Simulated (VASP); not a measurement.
# A VASP study of Mn2Ga2S5 (PBEsol + U): structure first, properties next, part 4 of 7

Aim: relax Mn2Ga2S5, then compute properties on the relaxed cell. The start is a computed cell from the Materials Project.

VASP 6.6.1; PBEsol, DFT+U (Mn d 3 eV), spin-polarised from a ferromagnetic start; plane waves and PAW (Mn_pv, Ga_d, S).

Still holding for the runs below: The magnetic state follows from one typed start and may not be the lowest. The valence top and the conduction bottom belong to opposite spins.

So far, gap on the k-mesh (eV): step 2 (full relaxation (PBEsol + U)) 0.103; step 3 (second relaxation) 0.101. The relaxed cell has a = 3.678, c = 15.262 Å (conventional setting).

### 4. Single point with fields (PBEsol + U)

The relaxed cell gets a fresh self-consistent run, on a basis set for its own volume, to fix the density and to check the remaining stress.

Contents of INCAR:

```
SYSTEM = Mn2Ga2S5
PREC = Accurate
ENCUT = 400
EDIFF = 1E-06
NELM = 100
ISMEAR = 0
SIGMA = 0.05
LREAL = .FALSE.
ALGO = Normal
GGA = PS
NBANDS = 60
ISPIN = 2
MAGMOM = 4 4 0 0 0 0 0 0 0
LDAU = .TRUE.
LDAUTYPE = 2
LDAUL = 2 -1 -1
LDAUU = 3 0 0
LDAUJ = 0 0 0
LDAUPRINT = 1
LASPH = .TRUE.
LMAXMIX = 4
LORBIT = 11
LWAVE = .FALSE.
LCHARG = .TRUE.
ISIF = 2
LELF = .TRUE.
LVHAR = .TRUE.
```

Contents of POSCAR:

```
Mn2Ga2S5
1.0
    3.6777737886      0.0000000000      0.0000000000
   -1.8388868943      3.1850455303      0.0000000000
    0.0000000000      0.0000000000     15.2622548841
Mn Ga S
2 2 5
Direct
    0.3333333300      0.6666666700      0.4010638604
    0.6666666700      0.3333333300      0.5989361396
    0.3333333300      0.6666666700      0.8300474443
    0.6666666700      0.3333333300      0.1699525557
    0.0000000000      0.0000000000      0.5000000000
    0.3333333300      0.6666666700      0.6865869168
    0.6666666700      0.3333333300      0.3134130832
    0.3333333300      0.6666666700      0.1040994501
    0.6666666700      0.3333333300      0.8959005499
```

Contents of KPOINTS:

```
Automatic mesh
0
Gamma
6 6 2
0 0 0
```

PAW data sets: Mn_pv, Ga_d and S (PBE family, release 64).

Run with:

```
mpirun -np 8 vasp_std
```

Log:

```text
[banner, memory and clock lines left out]
running    8 mpi-ranks, on    1 nodes
 distrk:  each k-point on    8 cores,    1 groups
 distr:  one band on    1 cores,    8 groups

 POSCAR found type information on POSCAR MnGaS
 POSCAR found :  3 types and       9 ions
 [... a notice as in an earlier step ...]

 [... a notice as in an earlier step ...]

 LDA part: xc-table for (Slater+PW92), standard interpolation
|                                                                             |
|           W    W    AA    RRRRR   N    N  II  N    N   GGGG   !!!           |
|           W    W   A  A   R    R  NN   N  II  NN   N  G    G  !!!           |
|           W    W  A    A  R    R  N N  N  II  N N  N  G       !!!           |
|           W WW W  AAAAAA  RRRRR   N  N N  II  N  N N  G  GGG   !            |
|           WW  WW  A    A  R   R   N   NN  II  N   NN  G    G                |
|           W    W  A    A  R    R  N    N  II  N    N   GGGG   !!!           |
|                                                                             |
|     The number of bands has been changed from the values supplied in        |
|     The orbitals not found in the WAVECAR file will be initialized with     |
|     random numbers, which is usually adequate. For correlated               |
|     calculations, however, you should redo the groundstate calculation.     |
|     I found NBANDS = 60. Now, NBANDS = 64.                                  |
|                                                                             |

 POSCAR, INCAR and KPOINTS ok, starting setup
 FFT: planning ... GRIDC
 FFT: planning ... GRID_SOFT
 FFT: planning ... GRID
 WAVECAR not read
 entering main loop
       N       E                     dE             d eps       ncg     rms          rms(c)
DAV:   1     0.818866147808E+03    0.81887E+03   -0.33132E+04  4352   0.140E+03
DAV:   2     0.792885430644E+02   -0.73958E+03   -0.67431E+03  3736   0.476E+02
DAV:   3    -0.438755789499E+02   -0.12316E+03   -0.11960E+03  4032   0.150E+02
DAV:   4    -0.517616551437E+02   -0.78861E+01   -0.78153E+01  4472   0.407E+01
DAV:   5    -0.520032347764E+02   -0.24158E+00   -0.24124E+00  4472   0.709E+00    0.215E+01
DAV:   6    -0.512110622414E+02    0.79217E+00   -0.23946E+01  4216   0.356E+01    0.227E+01
DAV:   7    -0.513572927715E+02   -0.14623E+00   -0.31008E+00  4168   0.108E+01    0.127E+01
DAV:   8    -0.511345330338E+02    0.22276E+00   -0.58586E-01  4736   0.732E+00    0.675E+00
DAV:   9    -0.512195007580E+02   -0.84968E-01   -0.38191E-01  4912   0.372E+00    0.194E+00
DAV:  10    -0.512277961057E+02   -0.82953E-02   -0.15800E-01  4208   0.266E+00    0.104E+00
DAV:  11    -0.512366007465E+02   -0.88046E-02   -0.12841E-02  4688   0.499E-01    0.561E-01
DAV:  12    -0.512439921377E+02   -0.73914E-02   -0.44576E-03  4112   0.260E-01    0.305E-01
DAV:  13    -0.512463142896E+02   -0.23222E-02   -0.83913E-04  4600   0.162E-01    0.193E-01
DAV:  14    -0.512474684736E+02   -0.11542E-02   -0.27736E-04  4256   0.823E-02    0.126E-01
DAV:  15    -0.512483745024E+02   -0.90603E-03   -0.60202E-04  4096   0.941E-02    0.486E-02
DAV:  16    -0.512484179061E+02   -0.43404E-04   -0.55206E-05  4640   0.292E-02    0.257E-02
DAV:  17    -0.512484324838E+02   -0.14578E-04   -0.13384E-05  3856   0.188E-02    0.144E-02
DAV:  18    -0.512484344965E+02   -0.20126E-05   -0.24759E-06  3848   0.760E-03    0.713E-03
DAV:  19    -0.512484348545E+02   -0.35801E-06   -0.56072E-07  2488   0.305E-03
   1 F= -.51248435E+02 E0= -.51248293E+02  d E =-.283999E-03  mag=     9.9965
```

Run time: 40 s. Hardware: 8 MPI ranks of AMD EPYC 7R13 (Zen 3), shared host; peak memory 1.1 GiB; 5.2 min of CPU time.

OUTCAR, selected parts (step 4):

```text
  LATTYP: Found a hexagonal cell.
 ALAT       =     3.6777737886
 C/A-ratio  =     4.1498623247

The static configuration has the point symmetry D_3d.

 Found     14 irreducible k-points:

   k-points           NKPTS =     14   k-points in BZ     NKDIM =     14   number of bands    NBANDS=     64

   ENCUT  =  400.0 eV  29.40 Ry    5.42 a.u.   6.00  6.00 24.89*2*pi/ulx,y,z

   NELECT =      82.0000    total number of electrons

atom =   1  type =  1  l = 2

 onsite density matrix

spin component  1

  0.9314 -0.0000  0.0000  0.0104 -0.0000
 -0.0000  0.9433 -0.0000  0.0000  0.0104
  0.0000 -0.0000  0.9231 -0.0000 -0.0000
  0.0104  0.0000 -0.0000  0.9433 -0.0000
 -0.0000  0.0104 -0.0000 -0.0000  0.9314

spin component  2

  0.0462  0.0000 -0.0000  0.0384 -0.0000
  0.0000  0.0739 -0.0000 -0.0000  0.0384
 -0.0000 -0.0000  0.0152  0.0000 -0.0000
  0.0384 -0.0000  0.0000  0.0739  0.0000
 -0.0000  0.0384 -0.0000  0.0000  0.0462

 occupancies and eigenvectors

  o =  0.0152  v =  0.0000  0.0000  0.0000  0.0000  0.0000  0.0000 -0.0000  1.0000 -0.0000  0.0000      0.0000  0.0000  0.0000  0.0000  0.0000  0.0000  0.0000  0.0000  0.0000  0.0000
  o =  0.0193  v =  0.0000  0.0000  0.0000  0.0000  0.0000  0.0048 -0.5748 -0.0000 -0.0034  0.8182      0.0000  0.0000  0.0000  0.0000  0.0000  0.0000  0.0000  0.0000  0.0000  0.0000
  o =  0.0193  v =  0.0000  0.0000  0.0000  0.0000  0.0000  0.8182  0.0034 -0.0000 -0.5748 -0.0048      0.0000  0.0000  0.0000  0.0000  0.0000  0.0000  0.0000  0.0000  0.0000  0.0000
  o =  0.1008  v =  0.0000  0.0000  0.0000  0.0000  0.0000  0.0016 -0.8183  0.0000  0.0023 -0.5748      0.0000  0.0000  0.0000  0.0000  0.0000  0.0000  0.0000  0.0000  0.0000  0.0000
  o =  0.1008  v =  0.0000  0.0000  0.0000  0.0000  0.0000 -0.5748 -0.0023  0.0000 -0.8183 -0.0016      0.0000  0.0000  0.0000  0.0000  0.0000  0.0000  0.0000  0.0000  0.0000  0.0000
  o =  0.9231  v = -0.0000 -0.0000  1.0000  0.0000  0.0000  0.0000  0.0000  0.0000  0.0000  0.0000      0.0000  0.0000  0.0000  0.0000  0.0000  0.0000  0.0000  0.0000  0.0000  0.0000
  o =  0.9254  v = -0.0012  0.5014  0.0000  0.0007 -0.8652  0.0000  0.0000  0.0000  0.0000  0.0000      0.0000  0.0000  0.0000  0.0000  0.0000  0.0000  0.0000  0.0000  0.0000  0.0000
  o =  0.9254  v = -0.8652 -0.0007 -0.0000  0.5014  0.0012  0.0000  0.0000  0.0000  0.0000  0.0000      0.0000  0.0000  0.0000  0.0000  0.0000  0.0000  0.0000  0.0000  0.0000  0.0000
  o =  0.9493  v =  0.0000  0.8652 -0.0000  0.0000  0.5014  0.0000  0.0000  0.0000  0.0000  0.0000      0.0000  0.0000  0.0000  0.0000  0.0000  0.0000  0.0000  0.0000  0.0000  0.0000
  o =  0.9493  v =  0.5014 -0.0000 -0.0000  0.8652 -0.0000  0.0000  0.0000  0.0000  0.0000  0.0000      0.0000  0.0000  0.0000  0.0000  0.0000  0.0000  0.0000  0.0000  0.0000  0.0000

atom =   2  type =  1  l = 2

 onsite density matrix

spin component  1

spin component  2

 occupancies and eigenvectors

  o =  0.0152  v =  0.0000  0.0000  0.0000  0.0000  0.0000  0.0000 -0.0000  1.0000 -0.0000  0.0000      0.0000  0.0000  0.0000  0.0000  0.0000  0.0000  0.0000  0.0000  0.0000  0.0000
  o =  0.0193  v =  0.0000  0.0000  0.0000  0.0000  0.0000  0.1035 -0.5702 -0.0000 -0.0727  0.8117      0.0000  0.0000  0.0000  0.0000  0.0000  0.0000  0.0000  0.0000  0.0000  0.0000
  o =  0.0193  v =  0.0000  0.0000  0.0000  0.0000  0.0000  0.8117  0.0727  0.0000 -0.5702 -0.1035      0.0000  0.0000  0.0000  0.0000  0.0000  0.0000  0.0000  0.0000  0.0000  0.0000
  o =  0.1008  v =  0.0000  0.0000  0.0000  0.0000  0.0000  0.0014 -0.8183  0.0000  0.0019 -0.5748      0.0000  0.0000  0.0000  0.0000  0.0000  0.0000  0.0000  0.0000  0.0000  0.0000
  o =  0.1008  v =  0.0000  0.0000  0.0000  0.0000  0.0000 -0.5748 -0.0019  0.0000 -0.8183 -0.0014      0.0000  0.0000  0.0000  0.0000  0.0000  0.0000  0.0000  0.0000  0.0000  0.0000
  o =  0.9231  v =  0.0000  0.0000 -1.0000  0.0000 -0.0000  0.0000  0.0000  0.0000  0.0000  0.0000      0.0000  0.0000  0.0000  0.0000  0.0000  0.0000  0.0000  0.0000  0.0000  0.0000
  o =  0.9254  v =  0.0000 -0.5014 -0.0000  0.0000  0.8652  0.0000  0.0000  0.0000  0.0000  0.0000      0.0000  0.0000  0.0000  0.0000  0.0000  0.0000  0.0000  0.0000  0.0000  0.0000
  o =  0.9254  v = -0.8652 -0.0000  0.0000  0.5014 -0.0000  0.0000  0.0000  0.0000  0.0000  0.0000      0.0000  0.0000  0.0000  0.0000  0.0000  0.0000  0.0000  0.0000  0.0000  0.0000
  o =  0.9493  v =  0.0000 -0.8652  0.0000 -0.0000 -0.5014  0.0000  0.0000  0.0000  0.0000  0.0000      0.0000  0.0000  0.0000  0.0000  0.0000  0.0000  0.0000  0.0000  0.0000  0.0000
  o =  0.9493  v =  0.5014 -0.0000  0.0000  0.8652 -0.0000  0.0000  0.0000  0.0000  0.0000  0.0000      0.0000  0.0000  0.0000  0.0000  0.0000  0.0000  0.0000  0.0000  0.0000  0.0000

 E-fermi :   5.4147

 spin component 1
 k-point     1 :       0.0000    0.0000    0.0000
  band No.  band energies     occupation
    ...
     42       3.9773      1.00000
     43       4.6265      1.00000
     44       4.6265      1.00000
     45       5.3517      0.96253
     46       5.3517      0.96253
     47       5.4970      0.00993
     48       6.0058      0.00000
     49       8.2126      0.00000
     50       8.8328      0.00000
     51       9.1400      0.00000
    ...

 k-point     3 :       0.3333    0.0000    0.0000
  band No.  band energies     occupation
    ...
     42       3.0166      1.00000
     43       3.3043      1.00000
     44       4.0706      1.00000
     45       4.1979      1.00000
     46       5.2291      1.00000
     47       6.3705      0.00000
     48       6.6191      0.00000
     49       7.4664      0.00000
     50       8.2097      0.00000
     51       8.7728      0.00000
    ...

 k-point     4 :       0.5000   -0.0000    0.0000
  band No.  band energies     occupation
    ...
     42       2.4982      1.00000
     43       2.8058      1.00000
     44       3.8788      1.00000
     45       4.5804      1.00000
     46       5.2417      1.00000
     47       6.0134      0.00000
     48       6.4254      0.00000
     49       6.9003      0.00000
     50       7.6442      0.00000
     51       8.2922      0.00000
    ...

 k-point     5 :       0.1667    0.1667    0.0000
  band No.  band energies     occupation
    ...
     42       3.1575      1.00000
     43       3.2292      1.00000
     44       4.2127      1.00000
     45       4.2767      1.00000
     46       4.6774      1.00000
     47       7.4074      0.00000
     48       7.4413      0.00000
     49       8.2511      0.00000
     50       8.5753      0.00000
     51       9.0057      0.00000
    ...

  Total        0.0329510      0.0329510     -0.0076189      0.0000000      0.0000000      0.0000000
  in kB        0.2952972      0.2952972     -0.0682780      0.0000000      0.0000000      0.0000000
  external PRESSURE =       0.1741054 kB  Pullay stress =       0.0000000 kB

  energy-cutoff  :      400.00
  volume of cell :      178.78
      direct lattice vectors                 reciprocal lattice vectors
     3.677773789  0.000000000  0.000000000     0.271903618  0.156983627  0.000000000
    -1.838886894  3.185045530  0.000000000     0.000000000  0.313967254  0.000000000
     0.000000000  0.000000000 15.262254884     0.000000000  0.000000000  0.065521118

 POSITION                                       TOTAL-FORCE (eV/Angst)
 -----------------------------------------------------------------------------------
     -0.00000      2.12336      6.12114         0.000000     -0.000000     -0.004158
      1.83889      1.06168      9.14112        -0.000000      0.000000      0.004158
     -0.00000      2.12336     12.66840         0.000000      0.000000      0.002982
      1.83889      1.06168      2.59386         0.000000      0.000000     -0.002982
      0.00000      0.00000      7.63113        -0.000000      0.000000      0.000000
     -0.00000      2.12336     10.47886        -0.000000      0.000000      0.002367
      1.83889      1.06168      4.78339         0.000000     -0.000000     -0.002367
     -0.00000      2.12336      1.58879        -0.000000     -0.000000      0.004371
      1.83889      1.06168     13.67346         0.000000      0.000000     -0.004371
 -----------------------------------------------------------------------------------
    total drift:                                0.000000      0.000000     -0.000000

  FREE ENERGIE OF THE ION-ELECTRON SYSTEM (eV)
  ---------------------------------------------------
  free  energy   TOTEN  =       -51.2484348545 eV

  energy  without entropy=      -51.2481508551  energy(sigma->0) =      -51.24829285

 total charge
# of ion       s       p       d       tot
------------------------------------------
    1        0.233   6.195   4.909  11.336
    2        0.233   6.195   4.909  11.336
    3        0.832   0.770  10.057  11.659
    4        0.832   0.770  10.057  11.659
    5        1.319   2.422   0.000   3.740
    6        1.320   2.435   0.000   3.755
    7        1.320   2.435   0.000   3.755
    8        1.338   2.355   0.000   3.692
    9        1.338   2.355   0.000   3.692
--------------------------------------------------
tot          8.762  25.931  29.932  64.626

[... 4 parts as in an earlier step ...]

[... 10 further parts left out ...]
```

With spin, VASP writes an ELF for each channel.

Numbers from this step:

```
SCF cycles              : 19
bands                   : 64
free energy (TOTEN)     : -51.2484 eV
energy at zero smearing : -51.2483 eV
pressure                : 0.01741 GPa
gap on the k-mesh       : 0.1008 eV
```

Valence electrons inside each PAW sphere by angular momentum. Sphere charges, by row:

```csv
atom,s (e),p (e),d (e),tot (e)
Mn1,0.233,6.195,4.909,11.34
Mn2,0.233,6.195,4.909,11.34
Ga3,0.832,0.77,10.06,11.66
Ga4,0.832,0.77,10.06,11.66
S5,1.319,2.422,0,3.74
S6,1.32,2.435,0,3.755
S7,1.32,2.435,0,3.755
S8,1.338,2.355,0,3.692
S9,1.338,2.355,0,3.692
```

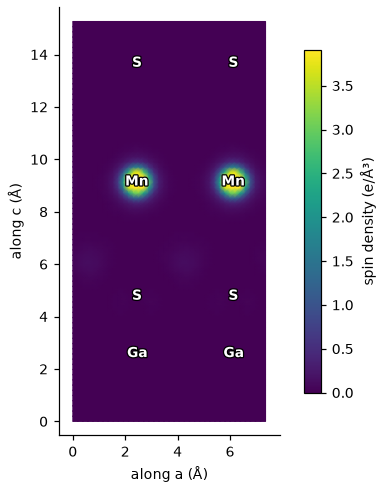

Spin density in the ac plane at fractional y = 0.333, with atoms of Mn and Ga and S within 0.2 Å of it.

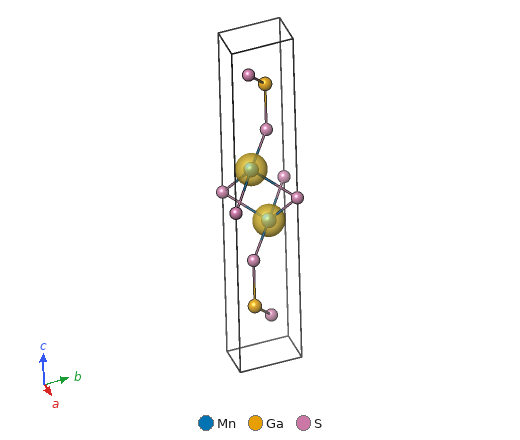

Surface of spin density = 0.51 e/Å³, which holds about 70 % of the integral of its size.

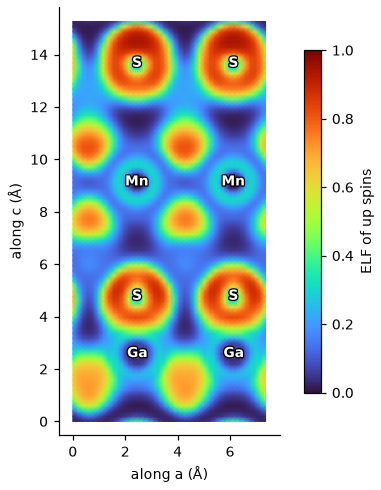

ELF of up spins in the ac plane at fractional y = 0.333, with atoms of Mn and Ga and S within 0.2 Å of it. It is the smooth field of the valence electrons, not physical close to the nuclei.

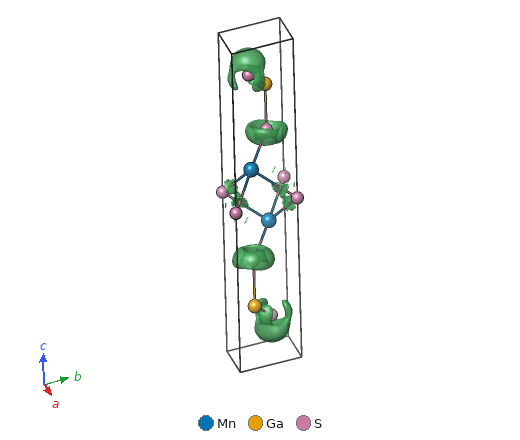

Surface of ELF of up spins = 0.85.

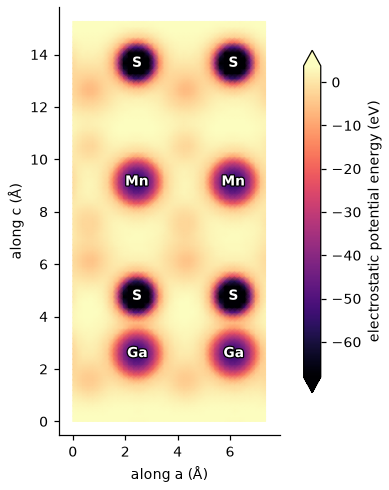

Electrostatic potential energy in the ac plane at fractional y = 0.333, with atoms of Mn and Ga and S within 0.2 Å of it. With pseudopotentials it is smooth inside the atoms' cores, unlike the true potential.

In this run the pressure is 0.02 GPa, small enough to go on.

[end of part 4 of 7]

[Lines on the potential files, build, host, timing and source positions are cut from VASP's logs without a mark.]

[Logs are printed without paths, hosts, clocks, repeated set-up lines and the standing remarks that a program may print on its own settings, such as how far it seeks lower states.]

[Hosts, paths, dates, database ids (printed as entryN), source tags and the programs' standing remarks are cut or masked in the printed files.]

[A measured line is paired with the nearest computed mode of its activity, which favours agreement.]

[In band tables of VASP the shares of atoms and orbitals are scaled to a sum of 1 inside the atoms' spheres.]
